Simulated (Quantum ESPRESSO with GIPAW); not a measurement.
# Reading a static ³¹P powder pattern: B₆P

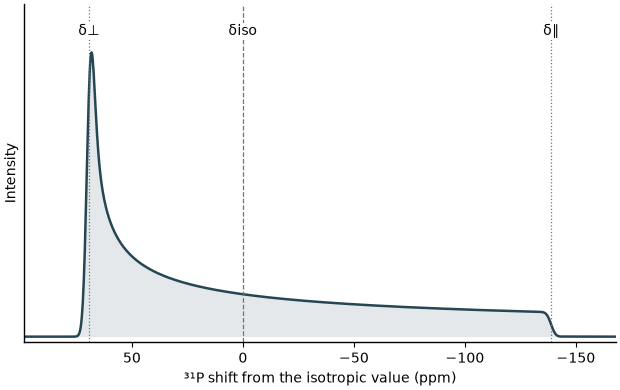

B₆P in the trigonal space group R3̄m. Shieldings were computed by the GIPAW method with PBEsol in Quantum ESPRESSO, after the atoms had been relaxed in the given cell. The plot shows what the P site would give in a powder that doesn't spin, from the shielding tensor alone; couplings to other nuclei are left out, and 3.8 ppm of broadening is added. No reference line is used, so all values count from the isotropic shift.

Each P atom has one P and three B at 1.91 to 2.24 Å. Two of the three principal shifts coincide, so the pattern has one high edge at δ⊥ = 69.4 ppm, where the field lies across the unique axis, and runs out at δ∥ = −138.9 ppm, where it lies along it. Far more crystallites have the axis across the field than along it, which is why the edge at δ⊥ is the high one. The span is 208.3 ppm. Fast spinning at the magic angle would gather all this into one line at zero, the mean of the three.

Wall times in the study that this comes from, which may hold more runs than are used here (PBEsol, B6P, 14 atoms, k-mesh 6×6×6, cutoff 55 Ry), all on 4 MPI ranks of Arm Neoverse V1, shared host:

| program | run | wall time |
| --- | --- | --- |
| Quantum ESPRESSO's pw.x | SCF | 43 s |
| Quantum ESPRESSO's gipaw.x | NMR shieldings | 9.3 min |

Each time is that of one step. Some steps read the files of earlier runs, which need not all be listed here.

[This study's Quantum ESPRESSO runs used a patched development version (8.0dev).]
